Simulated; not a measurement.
# Pt_Si (0) in a 126-atom cell of Si3N4 (P6_3/m)

Aim: the structure, spin and electronic states of Pt_Si in Si3N4 (P6_3/m) with charge 0. The model is a cell of 126 host atoms with 1 Si taken out and 1 Pt put in.

Main program and level: unnamed code; plane-wave PAW DFT, PBEsol; relaxation and single points of a defect supercell.

### Step 1. The structure

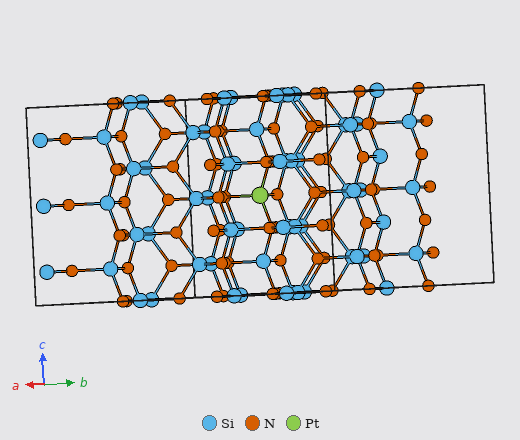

The starting structure, seen slightly off an axis (silicon blue, nitrogen orange, platinum green). Some periodic images of atoms are drawn too.

The cell holds 126 atoms: 53 Si, 72 N and 1 Pt. Cell: a = 13.206 Å, b = 13.206 Å, c = 8.731 Å, α = 90.0°, β = 90.0°, γ = 120.0°. It derives from Si3N4 (space group P6_3/m). Nearest the centre at fractional (0.353, 0.473, 0.583): Pt44 at 0.00 Å, N62 at 1.73 Å, N113 at 1.74 Å, N71 at 1.74 Å, N67 at 1.74 Å, Si86 at 2.91 Å, Si2 at 2.91 Å, Si56 at 3.00 Å.

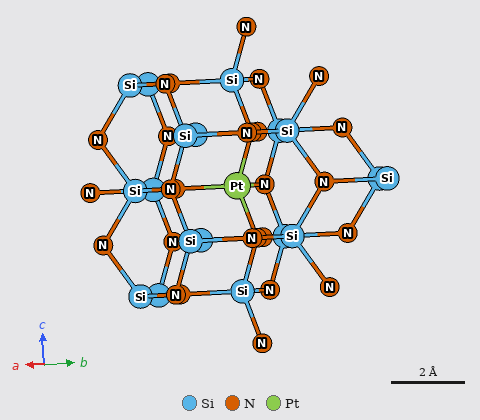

The atoms within 5 Å of the centre.

The host's dielectric constants go in as inputs: (4.29, 4.29, 4.37) for the electrons alone, (8.29, 8.29, 8.25) with the ions, from a response run on this crystal (DFPT, PBEsol) at that run's own cell.

The cell's shortest repeat is 8.7 Å.

The run is spin-polarised, with the moment locked to 2 μB.

### Step 2. Relaxation, PBEsol

Random displacements of about 0.05 Å break the site symmetry at the start, so that the relaxation can reach a distorted minimum if there is one. Forces are taken at one point at (¼, ¼, ¼). The moment is locked at 2 μB to get this spin state; other moments, where tried, are runs of their own.

q0_M2.relax/input.yaml

```yaml
crystal:
  lattice:
    - [11.43668588, 6.60297367, 0.0]
    - [-11.43668588, 6.60297367, 0.0]
    - [0.0, 0.0, 2.91025578]
  atoms:
    - { symbol: Si, position: [0.01950046, 0.80655545, 0.75] }
    - { symbol: Si, position: [0.3528338, 0.47322211, 0.75] }
    - { symbol: Si, position: [0.68616713, 0.13988878, 0.75] }
    - { symbol: Si, position: [0.21294502, 0.01950046, 0.25] }
    - { symbol: Si, position: [0.54627835, 0.68616713, 0.25] }
    - { symbol: Si, position: [0.87961168, 0.3528338, 0.25] }
    - { symbol: Si, position: [0.13988878, 0.45372165, 0.25] }
    - { symbol: Si, position: [0.47322211, 0.12038832, 0.25] }
    - { symbol: Si, position: [0.80655545, 0.78705498, 0.25] }
    - { symbol: Si, position: [0.19344455, 0.21294502, 0.75] }
    - { symbol: Si, position: [0.52677789, 0.87961168, 0.75] }
    - { symbol: Si, position: [0.86011122, 0.54627835, 0.75] }
    - { symbol: Si, position: [0.12038832, 0.6471662, 0.75] }
    - { symbol: Si, position: [0.45372165, 0.31383287, 0.75] }
    - { symbol: Si, position: [0.78705498, 0.98049954, 0.75] }
    - { symbol: Si, position: [0.31383287, 0.86011122, 0.25] }
    - { symbol: Si, position: [0.6471662, 0.52677789, 0.25] }
    - { symbol: Si, position: [0.98049954, 0.19344455, 0.25] }
    - { symbol: "N", position: [0.0, 0.66666667, 0.75] }
    - { symbol: "N", position: [0.33333333, 0.33333333, 0.75] }
    - { symbol: "N", position: [0.66666667, 0.0, 0.75] }
    - { symbol: "N", position: [0.0, 0.33333333, 0.25] }
    - { symbol: "N", position: [0.33333333, 0.0, 0.25] }
    - { symbol: "N", position: [0.66666667, 0.66666667, 0.25] }
    - { symbol: "N", position: [0.21345843, 0.45653274, 0.75] }
    - { symbol: "N", position: [0.54679176, 0.12319941, 0.75] }
    - { symbol: "N", position: [0.8801251, 0.78986608, 0.75] }
    - { symbol: "N", position: [0.09025902, 0.8801251, 0.25] }
    - { symbol: "N", position: [0.42359235, 0.54679176, 0.25] }
    - { symbol: "N", position: [0.75692569, 0.21345843, 0.25] }
    - { symbol: "N", position: [0.12319941, 0.57640765, 0.25] }
    - { symbol: "N", position: [0.45653274, 0.24307431, 0.25] }
    - { symbol: "N", position: [0.78986608, 0.90974098, 0.25] }
    - { symbol: "N", position: [0.21013392, 0.09025902, 0.75] }
    - { symbol: "N", position: [0.54346726, 0.75692569, 0.75] }
    - { symbol: "N", position: [0.87680059, 0.42359235, 0.75] }
    - { symbol: "N", position: [0.1198749, 0.21013392, 0.25] }
    - { symbol: "N", position: [0.45320824, 0.87680059, 0.25] }
    - { symbol: "N", position: [0.78654157, 0.54346726, 0.25] }
    - { symbol: "N", position: [0.24307431, 0.78654157, 0.75] }
    - { symbol: "N", position: [0.57640765, 0.45320824, 0.75] }
    - { symbol: "N", position: [0.90974098, 0.1198749, 0.75] }
  supercell: [1, 1, 3]
  defects: [{ substitution: { at: 43, symbol: Pt } }]
basis:
  ecutwfc: 420
  xc_grid: 2
hamiltonian:
  xc: pbesol
  pseudopotentials: { kind: paw, paw: { folder: soft_1 }, xc_functional: pbe }
kpoints:
  mp_grid: { grid: [1, 1, 1], shift: [0.25, 0.25, 0.25] }
magnetization:
  spin_polarized: true
  initial_magnetization: 2
  spin_locking: { lock_magnetization: hard }
scf:
  occupations: { method: fixed }
  max_iter: 80
output:
  forces: true
  charged_corrections: { epsilon: [4.29, 4.29, 4.37], static_epsilon: [8.29, 8.29, 8.25] }
relax:
  f_tol: 0.02
  max_steps: 80
  random_displacement: { amplitude: 0.05, seed: 7481 }
checkpoint:
  write: "../q0_M2.relax.run"
  compress: false
  write_wavefunctions: true
  write_every: 100000
```

On the command line:

```bash
$ dft run input.yaml --threads 4 --pin off --max-ram 15073MiB --backend cpu --events-out ev --progress --plain --runs-dir out
```

Numbers of over 12 decimals in the logs are rounded to 6 here.

What it wrote:

```text
[... repeated set-up lines and file paths are left out, and long positions are rounded to six places ...]
Engine: dft, aarch64-unknown-linux-gnu
Pseudopotentials: kind: paw
Pseudopotential: Si, paw, valence charge 4, recommended cutoff 420 eV (normal), soft_1/Si.paw
Pseudopotential: N, paw, valence charge 5, recommended cutoff 420 eV (normal), soft_1/N.paw
Pseudopotential: Pt, paw, valence charge 18, recommended cutoff 420 eV (normal), soft_1/Pt.paw
Functional definition: PBEsol
  exchange = pbesol_x
  correlation = pbesol_c
Crystal: 126 atoms, lattice volume = 1318.628 Å³
Basis set: ecut = 420 eV, 25805 PW (Γ), exchange–correlation on 180×180×120 points (8 copies of the dense FFT grid, shifted against one another)
Bands: 422, of which v1, the nominal top of the filled ones, is band 295 counted from 1 (294 counted from 0)
Symmetry: 1 space group operations
k-points: 1
Non-local potential: Si, projectors of the file, l = 0: 2, l = 1: 2, l = 2: 1
Non-local potential: N, projectors of the file, l = 0: 2, l = 1: 2, l = 2: 1
Non-local potential: Pt, projectors of the file, l = 0: 3, l = 1: 2, l = 2: 2, l = 3: 1
PAW form: soft (Blöchl's): semilocal exchange-correlation on the pseudo side does not see the compensation charge
PAW frozen core: Si, regenerated for the run's functional, and the local potential with it (the file was generated under x = pbe(κ = 0.804, μ = 0.219515), c = pbe(β = 0.066725))
PAW frozen core: N, regenerated for the run's functional, and the local potential with it (the file was generated under x = pbe(κ = 0.804, μ = 0.219515), c = pbe(β = 0.066725))
PAW frozen core: Pt, regenerated for the run's functional, and the local potential with it (the file was generated under x = pbe(κ = 0.804, μ = 0.219515), c = pbe(β = 0.066725))
PAW one-centre angular grid: Si, 110 points (default); XC on 64 Gauss nodes
PAW one-centre angular grid: N, 110 points (default); XC on 64 Gauss nodes
PAW one-centre angular grid: Pt, 590 points (default); XC on 64 Gauss nodes
Initial density: superposition of atomic densities (chi_scale 0.1, normalization cell, long waves kept (reshape's long-wave potential 0.15 eV rms))
Starting moments: Σ|m| = 2 μB on 126 of 126 sites
Initial wavefunctions: pseudopotential atomic-orbital guess
Functional: x = pbesol(κ = 0.804, μ = 0.123457), c = pbesol(β = 0.046)
SCF iter   1: F=—  HF=-72812.170728 eV  |F-HF|=—  |Δ(HF+E_count)|=         —  Δρ=7.70e-2 (↑7.44e-2 ↓7.70e-2)  dr2=3.27e2  dr2_m=3.67e-1  M=2.000 μB ∫|m|=2.018 μB  β_m=0.30  ethr=3.10e-3  ⟨swp⟩=6.0  Hψ=3334  notcnv=0  defer=248
preconditioner: auto → Resta (q_TF=auto, 2.386 Å⁻¹)  ε∞=3.6  [insulator: Δε(μ)=0.363 eV  Ē_g=15.256 eV  n_scr=282 (ndim 8)  ℏωp=24.7 eV  f_vac=0.011  ε∞_Penn≈3.6]
spin=Collinear: Resta preconditioning applied to the charge; magnetization (m = ρ↑ − ρ↓) channel mixes plain (no charge-response kernel on spin).
SCF iter   2: F=—  HF=-72734.523884 eV  |F-HF|=—  |Δ(HF+E_count)|=    7.76e1  Δρ=3.91e-2 (↑3.82e-2 ↓3.91e-2)  dr2=7.99e1  dr2_m=2.77e-1  M=2.000 μB ∫|m|=2.031 μB  β_m=0.43  ethr=3.10e-3  ⟨swp⟩=4.0  Hψ=1471  notcnv=0  defer=249
SCF iter   3: F=—  HF=-72712.747517 eV  |F-HF|=—  |Δ(HF+E_count)|=    2.18e1  Δρ=1.47e-2 (↑1.46e-2 ↓1.47e-2)  dr2=5.65e0  dr2_m=2.84e-2  M=2.000 μB ∫|m|=2.027 μB  β_m=0.61  ethr=3.10e-3  ⟨swp⟩=2.5  Hψ=1432  notcnv=0  defer=248
SCF iter   4: F=—  HF=-72711.970942 eV  |F-HF|=—  |Δ(HF+E_count)|=   7.77e-1  Δρ=4.41e-3 (↑4.38e-3 ↓4.41e-3)  dr2=1.24e0  dr2_m=7.23e-3  M=2.000 μB ∫|m|=2.038 μB  β_m=0.58  ethr=9.57e-4  ⟨swp⟩=4.0  Hψ=1307  notcnv=0  defer=249
SCF iter   5: F=—  HF=-72711.799920 eV  |F-HF|=—  |Δ(HF+E_count)|=   1.71e-1  Δρ=9.84e-4 (↑9.84e-4 ↓9.36e-4)  dr2=6.63e-2  dr2_m=3.66e-4  M=2.000 μB ∫|m|=2.042 μB  β_m=0.78  ethr=2.10e-4  ⟨swp⟩=3.0  Hψ=1197  notcnv=0  defer=250
SCF iter   6: F=—  HF=-72711.824534 eV  |F-HF|=—  |Δ(HF+E_count)|=   2.46e-2  Δρ=6.09e-4 (↑6.04e-4 ↓6.09e-4)  dr2=2.25e-2  dr2_m=1.02e-4  M=2.000 μB ∫|m|=2.043 μB  β_m=0.75  ethr=1.12e-5  ⟨swp⟩=3.0  Hψ=1372  notcnv=0  defer=250
SCF iter   7: F=—  HF=-72711.828909 eV  |F-HF|=—  |Δ(HF+E_count)|=   4.37e-3  Δρ=2.53e-4 (↑2.53e-4 ↓2.42e-4)  dr2=3.59e-3  dr2_m=6.30e-5  M=2.000 μB ∫|m|=2.043 μB  β_m=0.75  ethr=3.81e-6  ⟨swp⟩=3.0  Hψ=1154  notcnv=0  defer=250
SCF iter   8: F=—  HF=-72711.829827 eV  |F-HF|=—  |Δ(HF+E_count)|=   9.18e-4  Δρ=8.83e-5 (↑8.83e-5 ↓8.53e-5)  dr2=5.05e-4  dr2_m=8.76e-6  M=2.000 μB ∫|m|=2.043 μB  β_m=0.82  ethr=6.08e-7  ⟨swp⟩=2.0  Hψ=1141  notcnv=0  defer=250
SCF iter   9: F=—  HF=-72711.830411 eV  |F-HF|=—  |Δ(HF+E_count)|=   5.85e-4  Δρ=5.63e-5 (↑5.51e-5 ↓5.63e-5)  dr2=1.81e-4  dr2_m=2.52e-6  M=2.000 μB ∫|m|=2.043 μB  β_m=0.75  ethr=8.56e-8  ⟨swp⟩=3.0  Hψ=1181  notcnv=0  defer=250
SCF iter  10: F=—  HF=-72711.830495 eV  |F-HF|=—  |Δ(HF+E_count)|=   8.41e-5  Δρ=1.41e-5 (↑1.41e-5 ↓1.32e-5)  dr2=1.10e-5  dr2_m=9.12e-8  M=2.000 μB ∫|m|=2.043 μB  β_m=0.84  ethr=3.08e-8  ⟨swp⟩=3.0  Hψ=1181  notcnv=0  defer=250
SCF iter  11: F=-72711.830506 eV  HF=-72711.830510 eV  |F-HF|=4.11e-6  |Δ(HF+E_count)|=   1.48e-5  Δρ=1.06e-5 (↑1.00e-5 ↓1.06e-5)  dr2=6.16e-6  dr2_m=6.41e-8  M=2.000 μB ∫|m|=2.043 μB  ethr=1.69e-9  ⟨swp⟩=4.0  Hψ=2173  notcnv=0
SCF 1 converged in 11 iterations: F = -72711.830506 eV  dr2 = 6.16e-6
  greatest PAW one-centre occupation: 1.000 electrons in one spin orbital (limit 2), on the Pt atom at site 43 (counted from 0), in its partial waves of l = 0
relax step   1: F+E_penalty+E_count = -72711.83050587 eV  Δ(F+E_penalty+E_count) = +0.000e0 eV  max|allowed force component| = 8.306e0 eV/Å  Δτ_max = 0.0000 Å  (11 SCF iters, dr2 threshold 1.00e-5 eV, accepted)
[... the SCF cycles and remarks between the steps are left out from here to the last step ...]
relax step   2: F+E_penalty+E_count = -72717.45671663 eV  Δ(F+E_penalty+E_count) = -5.626e0 eV  max|allowed force component| = 2.672e0 eV/Å  Δτ_max = 0.1525 Å  (7 SCF iters, dr2 threshold 1.00e-4 eV, accepted)
relax step   3: F+E_penalty+E_count = -72719.29944262 eV  Δ(F+E_penalty+E_count) = -1.843e0 eV  max|allowed force component| = 1.580e0 eV/Å  Δτ_max = 0.1216 Å  (7 SCF iters, dr2 threshold 1.00e-4 eV, accepted)
relax step   4: F+E_penalty+E_count = -72719.43178593 eV  Δ(F+E_penalty+E_count) = -1.323e-1 eV  max|allowed force component| = 7.838e-1 eV/Å  Δτ_max = 0.2000 Å  (7 SCF iters, dr2 threshold 1.00e-4 eV, accepted)
relax step   5: F+E_penalty+E_count = -72719.50742165 eV  Δ(F+E_penalty+E_count) = -7.564e-2 eV  max|allowed force component| = 2.414e-1 eV/Å  Δτ_max = 0.0371 Å  (5 SCF iters, dr2 threshold 1.00e-4 eV, accepted)
relax step   6: F+E_penalty+E_count = -72719.55281410 eV  Δ(F+E_penalty+E_count) = -4.539e-2 eV  max|allowed force component| = 1.308e-1 eV/Å  Δτ_max = 0.0736 Å  (7 SCF iters, dr2 threshold 5.52e-6 eV, accepted)
relax step   7: F+E_penalty+E_count = -72719.56467144 eV  Δ(F+E_penalty+E_count) = -1.186e-2 eV  max|allowed force component| = 1.607e-1 eV/Å  Δτ_max = 0.0615 Å  (8 SCF iters, dr2 threshold 1.62e-6 eV, accepted)
relax step   8: F+E_penalty+E_count = -72719.57449034 eV  Δ(F+E_penalty+E_count) = -9.819e-3 eV  max|allowed force component| = 1.655e-1 eV/Å  Δτ_max = 0.0528 Å  (7 SCF iters, dr2 threshold 7.58e-6 eV, accepted)
relax step   9: F+E_penalty+E_count = -72719.49657773 eV  Δ(F+E_penalty+E_count) = +7.791e-2 eV  max|allowed force component| = 1.157e0 eV/Å  Δτ_max = 0.1988 Å  (7 SCF iters, dr2 threshold 2.74e-5 eV, rejected (line search))
relax step  10: F+E_penalty+E_count = -72719.58198800 eV  Δ(F+E_penalty+E_count) = -7.498e-3 eV  max|allowed force component| = 2.965e-1 eV/Å  Δτ_max = 0.0424 Å  (10 SCF iters, accepted)
relax step  11: F+E_penalty+E_count = -72719.58448242 eV  Δ(F+E_penalty+E_count) = -2.494e-3 eV  max|allowed force component| = 2.232e-1 eV/Å  Δτ_max = 0.0648 Å  (6 SCF iters, dr2 threshold 8.79e-5 eV, accepted)
relax step  12: F+E_penalty+E_count = -72719.58915228 eV  Δ(F+E_penalty+E_count) = -4.670e-3 eV  max|allowed force component| = 5.549e-2 eV/Å  Δτ_max = 0.0349 Å  (6 SCF iters, dr2 threshold 2.82e-5 eV, accepted)
relax step  13: F+E_penalty+E_count = -72719.58975351 eV  Δ(F+E_penalty+E_count) = -6.012e-4 eV  max|allowed force component| = 4.003e-2 eV/Å  Δτ_max = 0.0112 Å  (7 SCF iters, accepted)
relax step  14: F+E_penalty+E_count = -72719.58959285 eV  Δ(F+E_penalty+E_count) = +1.607e-4 eV  max|allowed force component| = 5.243e-2 eV/Å  Δτ_max = 0.0095 Å  (7 SCF iters, rejected (line search))
SCF iter   1: F=—  HF=-72719.590598 eV  |F-HF|=—  |Δ(HF+E_count)|=         —  Δρ=2.39e-4 (↑1.95e-4 ↓2.39e-4)  dr2=1.11e-3  dr2_m=1.46e-4  M=2.000 μB ∫|m|=2.043 μB  β_m=0.30  ethr=1.96e-6  ⟨swp⟩=5.0  Hψ=1615  notcnv=0  defer=250
SCF iter   2: F=—  HF=-72719.590460 eV  |F-HF|=—  |Δ(HF+E_count)|=   1.38e-4  Δρ=1.69e-4 (↑1.38e-4 ↓1.69e-4)  dr2=4.75e-4  dr2_m=7.71e-5  M=2.000 μB ∫|m|=2.043 μB  β_m=0.59  ethr=1.88e-7  ⟨swp⟩=1.5  Hψ=862  notcnv=0  defer=249
SCF iter   3: F=—  HF=-72719.590386 eV  |F-HF|=—  |Δ(HF+E_count)|=   7.43e-5  Δρ=4.13e-5 (↑3.09e-5 ↓4.13e-5)  dr2=5.18e-5  dr2_m=3.59e-6  M=2.000 μB ∫|m|=2.043 μB  β_m=0.55  ethr=8.05e-8  ⟨swp⟩=2.0  Hψ=1190  notcnv=0  defer=244
SCF iter   4: F=—  HF=-72719.589931 eV  |F-HF|=—  |Δ(HF+E_count)|=   4.55e-4  Δρ=1.02e-5 (↑9.89e-6 ↓1.02e-5)  dr2=3.24e-6  dr2_m=2.47e-7  M=2.000 μB ∫|m|=2.044 μB  β_m=0.63  ethr=8.78e-9  ⟨swp⟩=2.0  Hψ=1130  notcnv=0  defer=244
SCF iter   5: F=—  HF=-72719.589931 eV  |F-HF|=—  |Δ(HF+E_count)|=   1.01e-7  Δρ=5.52e-6 (↑4.03e-6 ↓5.52e-6)  dr2=1.05e-6  dr2_m=5.01e-8  M=2.000 μB ∫|m|=2.044 μB  β_m=0.61  ethr=5.49e-10  ⟨swp⟩=2.0  Hψ=1188  notcnv=0  defer=244
iter 6 did not close the SCF: its close was put off for a magnetic moment that had not settled (scf_convergence_deferred on its scf_iter line)
SCF iter   6: F=-72719.589931 eV  HF=-72719.589931 eV  |F-HF|=1.21e-8  |Δ(HF+E_count)|=   4.90e-8  Δρ=1.09e-6 (↑1.09e-6 ↓1.05e-6)  dr2=4.84e-8  dr2_m=3.22e-9  M=2.000 μB ∫|m|=2.044 μB  β_m=0.68  ethr=1.69e-11  ⟨swp⟩=2.5  Hψ=2587  notcnv=0
SCF iter   7: F=-72719.589931 eV  HF=-72719.589931 eV  |F-HF|=1.60e-9  |Δ(HF+E_count)|=   1.98e-8  Δρ=5.39e-7 (↑4.63e-7 ↓5.39e-7)  dr2=1.15e-8  dr2_m=4.67e-10  M=2.000 μB ∫|m|=2.044 μB  ethr=8.21e-12  ⟨swp⟩=1.0  Hψ=2037  notcnv=0
SCF 15 converged in 7 iterations: F = -72719.589931 eV  dr2 = 1.15e-8
relax step  15: F+E_penalty+E_count = -72719.58993094 eV  Δ(F+E_penalty+E_count) = -1.774e-4 eV  max|allowed force component| = 1.771e-2 eV/Å  Δτ_max = 0.0047 Å  (7 SCF iters, accepted)
NSCF: frozen V_eff on 1 k-points
the band table was solved once a step of the walk had ended and its energy, with any forces and stress, was formed, with the checks that follow a solve (4295 applications of the Hamiltonian). They found nothing against the state; [...]
SCF converged after 7 iterations
Stability checked in part: among states of this total moment the steps that led to this state did not find it unstable. No probe was made; neither looks for a lower state of another moment (fixed_total_moment; see scf.lower_state_search)
Magnetization: 2.0000 μB (296.0000 up, 294.0000 down)
Absolute magnetization: 2.0444 μB (∫|ρ↑−ρ↓|, with the PAW one-centre terms)
Spin contamination: 0.0027 ħ² per cell (⟨S²⟩ above its minimum at these occupations)
Per-site moments (μB) at R_I (Å): [(7.225408941601661e-5, 0.713253), (0.00324283, 0.701577), (0.000110667, 0.710561), [... 123 left out ...]
Free energy (F): -72719.589931 eV
Harris-Foulkes:  -72719.589931 eV  (|F-HF|=1.60e-9)
Internal energy: -72719.589931 eV  (E = F + TS)
E sigma→0 (E₀):  -72719.589931 eV
Fermi energy:    9.060423 (↑ 9.060423, ↓ 8.307942) eV
--- Per-component energies (eV) ---
  E_band       = 158.317005
  E_kinetic    = 12505.751863
  E_local      = -21610.641651  (includes V_loc(G=0)·N_el)
  E_nonlocal   = 3862.196247
  E_hartree    = 7835.427652
  E_xc         = -7548.252782
  E_vxc        = -8353.442654  (∫ρ·V_xc dr)
  E_paw        = -44643.265300  (= ΣΔE_a)
  E_vpaw       = -1916.466941  (= ΣTr[D̂ρ^β])
  E_aug_tail   = 0.065723  (compensation charges beyond the density's cutoff)
  E_ewald      = -23124.854546
  E_core_change = 3.982863  (= ΣΔE_core)
  E_smearing   = -0.000000  (= −TS)
  E_closure    = -0.000000  (closes the sum)
  Σ components = -72719.589931   (vs F -72719.589931, Δ=0.00e0)
--- Forces (eV/Å), atoms counted from 1 ---
  atom   1  Si     0.00002808     0.00070357     0.00023315
  atom   2  Si    -0.00150848    -0.00024116     0.00139683
  [... 41 atoms left out ...]
  atom  44  Pt     0.00249739    -0.00568618     0.00211925
  [... 2 atoms left out ...]
  atom  47  Si    -0.00027845     0.00203035     0.00197271
  [... 4 atoms left out ...]
  atom  52  Si     0.00026999     0.00260972     0.00119475
  [... 3 atoms left out ...]
  atom  56  Si    -0.00425354     0.00031613     0.00041474
  [... 5 atoms left out ...]
  atom  62  N      0.00147953     0.00137095    -0.00223627
  [... 4 atoms left out ...]
  atom  67  N     -0.00173824    -0.00342354     0.00207017
  [... 3 atoms left out ...]
  atom  71  N      0.00027287    -0.00219596    -0.00484346
  [... 14 atoms left out ...]
  atom  86  Si     0.00215153     0.00407807    -0.00162426
  [... 26 atoms left out ...]
  atom 113  N     -0.00539979    -0.01770867     0.00450854
  [... 13 atoms left out ...]
  max |Σ_I F_I| component: 3.13e-5 eV/Å
--- Band table (eV) ---
  k-point 0 ↑: bands = ["-90.9504", "-45.4080", "-45.0383", "-44.8969", [... 414 left out ...] "17.2873", "17.3287", "17.3577", "17.3917"]
  k-point 0 ↓: bands = ["-90.5195", "-44.8794", "-44.6433", "-44.2835", [... 414 left out ...] "17.2998", "17.3399", "17.3660", "17.3993"]
--- Relaxed structure (15 steps of the walk, 13 accepted, 0 SCFs on fresh bases) ---
  F+E_penalty+E_count = -72719.58993094 eV   max|allowed force component| = 1.771e-2 eV/Å
  atoms:
    - { symbol: Si, position: [0.018548, 0.804889, 0.248353] }
    - { symbol: Si, position: [0.350814, 0.478379, 0.246149] }
    [... 41 atoms left out ...]
    - { symbol: Pt, position: [0.368105, 0.465928, 0.567729] }
    [... 2 atoms left out ...]
    - { symbol: Si, position: [0.553330, 0.697631, 0.411996] }
    [... 4 atoms left out ...]
    - { symbol: Si, position: [0.182172, 0.199568, 0.585934] }
    [... 3 atoms left out ...]
    - { symbol: Si, position: [0.454359, 0.305893, 0.587161] }
    [... 5 atoms left out ...]
    - { symbol: N, position: [0.325335, 0.306643, 0.602631] }
    [... 4 atoms left out ...]
    - { symbol: N, position: [0.208699, 0.448285, 0.578068] }
    [... 3 atoms left out ...]
    - { symbol: N, position: [0.423125, 0.572899, 0.391693] }
    [... 14 atoms left out ...]
    - { symbol: Si, position: [0.352626, 0.475254, 0.917043] }
    [... 26 atoms left out ...]
    - { symbol: N, position: [0.430864, 0.558522, 0.768180] }
    [... 13 atoms left out ...]
```

Wall time 17 min (4 threads of Arm Neoverse V1, shared host); peak memory 5.7 GiB; 67 min of CPU time.

(Part 1 of 2 ends here.)

[Logs are printed without paths, hosts, clocks, repeated set-up lines and the standing remarks that a program may print on its own settings, such as how far it seeks lower states.]

[Hosts, paths, dates, database ids (printed as entryN), source tags and the programs' standing remarks are cut or masked in the printed files.]

[A defect's name tells the site on which it was built; relaxed atoms can leave that site.]

[For some hosts the program warned that the k-mesh of the response run may be too coarse for force constants and the static dielectric constant; such warnings are not shown here.]
